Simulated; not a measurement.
# SnO$_{2}$: single-point calculation

System: SnO$_{2}$ (R-3m, 3 atoms in the cell).
Method: DFT PBE, scalar-relativistic, plane waves, PAW, PAW set soft_1, no spin polarisation.

The structure derives from a Materials Project entry.

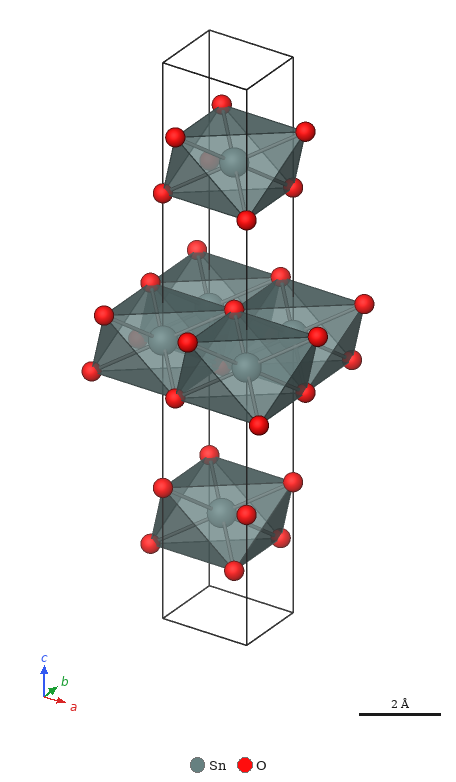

Fig. 1: The structure (polyhedral view of the cell 3 times as large as that of the calculation, set on its symmetry axes, seen slightly off an axis; polyhedra are completed across the faces of the cell).

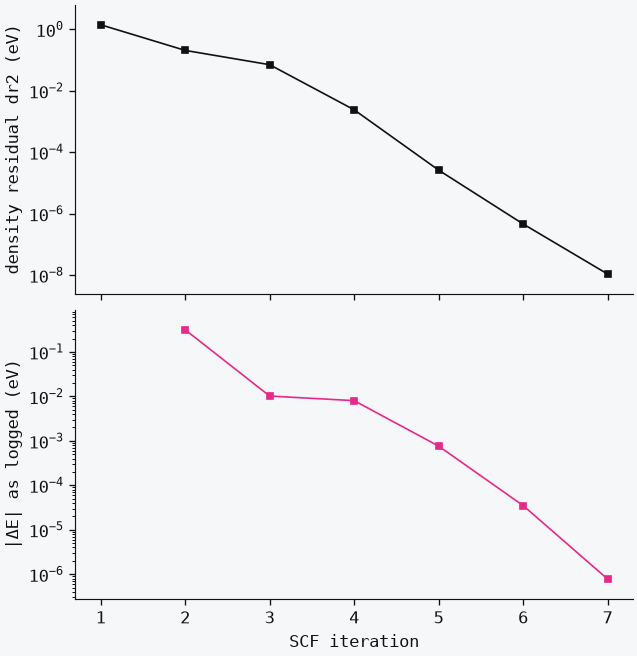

Fig. 2: Convergence of the self-consistent field: density residual dr2 and size of the energy change against the SCF iteration. The residual falls at every step.

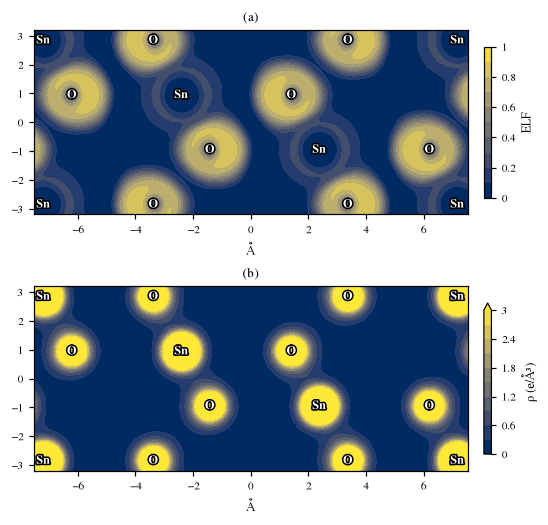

Fig. 3: (a) ELF; (b) valence charge density (pseudo) on the (110) plane of the conventional cell. Atoms in the plane: Sn and O. Sn–O (2.14 Å): ρ is about 0.56 e/Å³ halfway; the ELF is about 0.25 at the midpoint. Away from the nuclei the density in this plane falls to 0.005 e/Å³ at its lowest. The fields are those of the smooth PAW valence density.

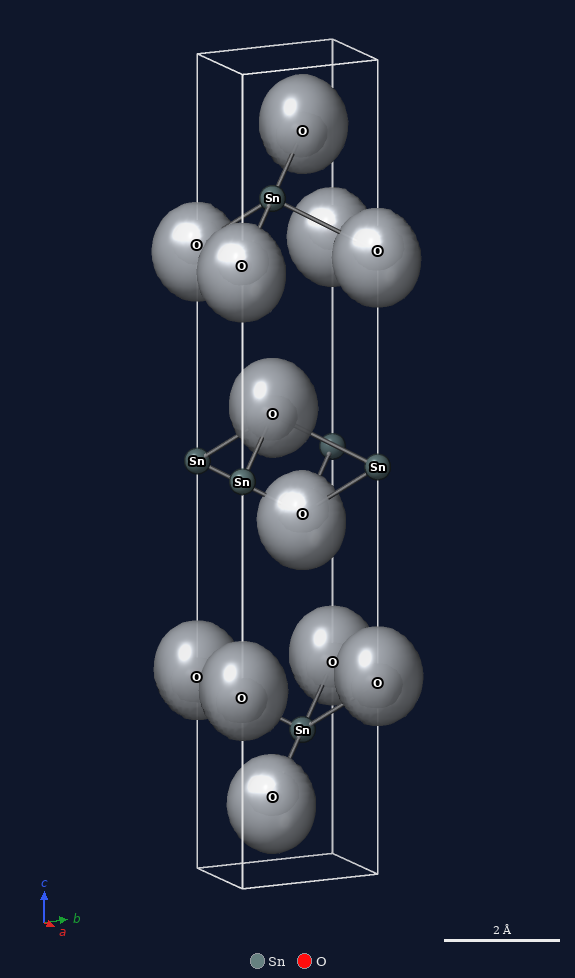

Fig. 4: Isosurface of the ELF at 0.75 (grey), seen slightly off an axis. Only the valence region is drawn (cores and ρ < 0.01 e/Å³ removed). Sticks mark near contacts. The outline is the cell set on symmetry axes. Along the contacts the grid gives the following. Sn–O (2.14 Å): the ELF is about 0.25 at the midpoint.

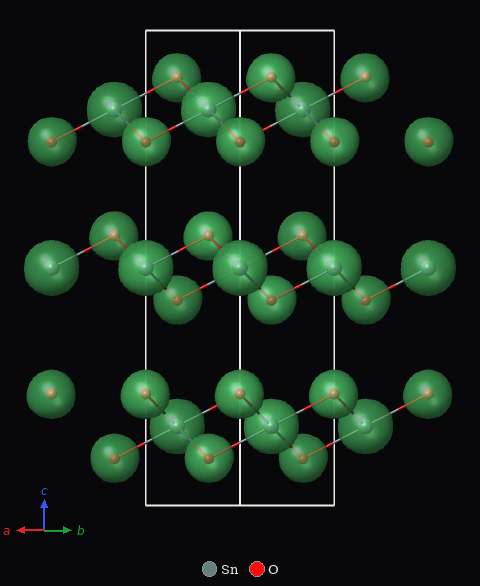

Fig. 5: Isosurface of the valence pseudo-density at 1 e/Å³ (green), seen along [110]. Sticks mark near contacts. The outline is the cell set on symmetry axes. At this value the density breaks into separate islands; it holds about 70 % of the electrons treated as valence (semicore included). It is pinched off along the Sn–O (2.14 Å) contacts. On the grid the lowest density along these lines, outside the cores, is 0.56 e/Å³ (Sn–O, 2.14 Å).

The input that produced these results follows, with the program's output.

The input:
```yaml
crystal:
  lattice:
    - [1.6437, 0.9489906375, 4.7871]
    - [-1.6437, 0.9489906375, 4.7871]
    - [0.0, -1.8979812749, 4.7871]
  atoms:
    - { symbol: Sn, position: [0.5, 0.5, 0.5] }
    - { symbol: O, position: [0.2348826742, 0.2348826742, 0.2348826742] }
    - { symbol: O, position: [0.7651173258, 0.7651173258, 0.7651173258] }
basis:
  ecutwfc: 520.0
kpoints:
  mp_grid: { grid: [12, 12, 12] }
hamiltonian:
  xc: pbe
  pseudopotentials: { kind: paw, paw: { folder: soft_1 } }
scf:
  occupations: { method: gaussian, width: 0.05 }
output:
  forces: true
  stress: true
  eigenvalues: true
  write_density: true
  write_potential: true
  elf: true
  volumetric_format: npy
```

Launched with:
```bash
dft run input.yaml --threads 1 --pin off --max-ram 2048MiB --backend cpu --events-out ev --progress --plain --runs-dir out
```

The program's output:
```
basis.fft_grid_basis auto: the FFT boxes are laid along the combinations [[1, -1, 0], [0, 1, 0], [0, -1, 1]] of the cell's own vectors, 3.287, 5.150 and 3.287 Å long. The dense box has 25×40×25 points. Along the cell's own vectors, as sized, it would have 40×40×40, 2.56 times as many. Of the 12 symmetry operations that the crystal satisfies within crystal.symmetry.tolerance (time reversal apart; of a slab, those that keep its plane) the dense box along the cell's own vectors carries 12, and the one as laid loses 8 of those. basis.fft_grid_basis: typed keeps the cell's own vectors: state it where this run's energies or levels are differenced outside the engine with another run's, or held beside a run that keeps those vectors. Those combinations have planes normal to reciprocal vector 3, as the cell's own vectors have. Each planar average written beside output.write_density, output.write_potential has a row for each plane of the box: 25. The volumetric files lie along those combinations, not along the cell's own vectors: a cube or XSF file states them, and fields.json those of NumPy files.
Engine: dft, aarch64-unknown-linux-gnu
Pseudopotentials: kind: paw
Pseudopotential: Sn, paw, valence charge 14, recommended cutoff 420 eV (normal), [file]
Pseudopotential: O, paw, valence charge 6, recommended cutoff 420 eV (normal), [file]
Functional definition: PBE
  parameter kappa = 0.804
  parameter beta = 0.06672455060314922
  exchange = pbe_x(kappa = kappa, mu = beta*pi^2/3)
  correlation = pbe_c(beta = beta)
Crystal: 3 atoms, lattice volume = 44.803 Å³
Basis set: ecut = 520 eV, 1193 PW (Γ), FFT grids on a1−a2, a2, −a2+a3, exchange–correlation on 50×80×50 points (8 copies of the dense FFT grid, shifted against one another)
Bands: 17, of which v1, the nominal top of the filled ones, is band 13 counted from 1 (12 counted from 0)
Symmetry: 12 space group operations
Space group: R-3m (ITA 166), of the structure as read, at distance tolerance 3.6e-5 Å
k-points: 189 of 1728
Non-local potential: Sn, projectors of the file, l = 0: 2, l = 1: 2, l = 2: 2, l = 3: 1
Non-local potential: O, projectors of the file, l = 0: 2, l = 1: 2, l = 2: 1
PAW form: soft (Blöchl's): semilocal exchange-correlation on the pseudo side does not see the compensation charge
PAW one-centre angular grid: Sn, 590 points (default); XC on 64 Gauss nodes
PAW one-centre angular grid: O, 110 points (default); XC on 64 Gauss nodes
Initial density: superposition of atomic densities (chi_scale 0.1, normalization cell, long waves kept (reshape's long-wave potential 0.09 eV rms))
Initial wavefunctions: pseudopotential atomic-orbital guess
Functional: x = pbe(κ = 0.804, μ = 0.2195149727645171), c = pbe(β = 0.06672455060314922)
SCF iter   1: F=—  HF=-7158.947479 eV  |F-HF|=—  |Δ(HF+E_count)|=         —  Δρ=6.09e-2  dr2=1.40e0  ethr=3.10e-3  ⟨swp⟩=6.1  Hψ=18876  notcnv=0
preconditioner: auto → none  [insulator: Δε(μ)=2.016 eV  Ē_g=19.966 eV  σ=0.050 eV  W_gap=1.00  n_scr=14 (ndim 8)  ℏωp=28.3 eV  f_vac=0.091  D(μ)=0.00/eV (n_scr^D=0)  ε∞_Penn≈3.0]
SCF iter   2: F=—  HF=-7158.631681 eV  |F-HF|=—  |Δ(HF+E_count)|=   3.16e-1  Δρ=3.27e-2  dr2=2.05e-1  ethr=3.10e-3  ⟨swp⟩=3.1  Hψ=7929  notcnv=0
SCF iter   3: F=—  HF=-7158.621483 eV  |F-HF|=—  |Δ(HF+E_count)|=   1.02e-2  Δρ=1.25e-2  dr2=7.02e-2  ethr=7.89e-4  ⟨swp⟩=2.1  Hψ=5250  notcnv=0
SCF iter   4: F=—  HF=-7158.613450 eV  |F-HF|=—  |Δ(HF+E_count)|=   8.03e-3  Δρ=3.60e-3  dr2=2.39e-3  ethr=2.70e-4  ⟨swp⟩=2.3  Hψ=6046  notcnv=0
SCF iter   5: F=—  HF=-7158.614212 eV  |F-HF|=—  |Δ(HF+E_count)|=   7.63e-4  Δρ=4.07e-4  dr2=2.60e-5  ethr=9.21e-6  ⟨swp⟩=2.2  Hψ=5149  notcnv=0
SCF iter   6: F=—  HF=-7158.614247 eV  |F-HF|=—  |Δ(HF+E_count)|=   3.50e-5  Δρ=5.42e-5  dr2=4.60e-7  ethr=1.00e-7  ⟨swp⟩=2.1  Hψ=4829  notcnv=0
SCF iter   7: F=-7158.614248 eV  HF=-7158.614248 eV  |F-HF|=2.25e-8  |Δ(HF+E_count)|=   7.78e-7  Δρ=7.79e-6  dr2=1.08e-8  ethr=3.85e-10  ⟨swp⟩=11.7  Hψ=27237  notcnv=0
SCF 1 converged in 7 iterations: F = -7158.614248 eV  dr2 = 1.08e-8
  greatest PAW one-centre occupation: 0.996 electrons in one spin orbital (limit 2), on the Sn atom at site 0 (counted from 0), in its partial waves of l = 2
SCF converged after 7 iterations
Free energy (F): -7158.614248 eV
Harris-Foulkes:  -7158.614248 eV  (|F-HF|=2.25e-8)
Internal energy: -7158.614248 eV  (E = F + TS)
E sigma→0 (E₀):  -7158.614248 eV
Fermi energy:    6.658463 eV
--- Per-component energies (eV) ---
  E_band       = -140.325943
  E_kinetic    = 504.157424
  E_local      = -2171.623464  (includes V_loc(G=0)·N_el)
  E_nonlocal   = 249.634409
  E_hartree    = 976.566585
  E_xc         = -267.248594
  E_vxc        = -260.918890  (∫ρ·V_xc dr)
  E_paw        = -4698.178235  (= ΣΔE_a)
  E_vpaw       = -414.709638  (= ΣTr[D̂ρ^β])
  E_aug_tail   = 0.000476  (compensation charges beyond the density's cutoff)
  E_ewald      = -1751.922848
  E_smearing   = -0.000000  (= −TS)
  E_closure    = 0.000000  (closes the sum)
  Σ components = -7158.614248   (vs F -7158.614248, Δ=0.00e0)
--- Forces (eV/Å), atoms counted from 1 ---
  atom   1  Sn    -0.00000000     0.00000000    -0.00000000
  atom   2  O      0.00000000     0.00000000     0.03130024
  atom   3  O      0.00000000    -0.00000000    -0.03130024
  max |Σ_I F_I| component: 6.94e-18 eV/Å
--- Stress (GPa, compression-positive) ---
       -4.874401       0.000000       0.000000
        0.000000      -4.874401       0.000000
        0.000000       0.000000       0.053446
  P = ⅓ Tr σ = -3.2318 GPa (-32.318 kbar)
--- Band table (eV; the first three rows and the last of 189) ---
  k-point 0: bands = ["-14.2452", "-14.0290", "-14.0290", "-13.8800", "-13.8800", "-12.0059", "-10.2053", "2.1265", "4.4896", "4.4896", "4.8098", "4.8098", "5.6712", "7.4985", "11.4159", "16.4785", "16.4785"]
  k-point 1: bands = ["-14.2224", "-14.0768", "-14.0170", "-13.8902", "-13.8796", "-11.9595", "-10.1178", "2.0192", "4.0611", "4.2680", "4.6847", "4.9359", "5.7321", "7.9412", "11.6627", "15.7691", "16.6375"]
  k-point 2: bands = ["-14.2441", "-14.1268", "-13.9888", "-13.9082", "-13.8737", "-11.8153", "-9.8968", "1.6222", "3.4242", "3.8784", "4.3435", "5.0722", "5.7726", "8.8765", "12.2711", "14.9068", "17.0573"]
  k-point 188: bands = ["-14.2463", "-14.0288", "-14.0288", "-13.8799", "-13.8799", "-11.9137", "-10.3293", "2.4374", "4.4307", "4.4307", "4.5906", "4.8545", "4.8545", "8.7207", "11.3171", "16.6540", "16.6540"]
```

Key numbers:

| quantity | value |
| --- | --- |
| outcome | converged |
| space group (tolerance 0.01 Å) | R-3m (166) |
| electrons treated | 26 |
| free energy | −7158.6142 eV |
| Fermi energy | 6.658 eV |
| gap on the k-point mesh | 1.68 eV |
| pressure | −3.23 GPa |
| largest force (length of the vector) | 0.031 eV/Å |
| hardware | 1 thread of Arm Neoverse N1, 98 GiB of memory available, shared host |
| wall time | 26 s |
| peak memory | 0.41 GiB |
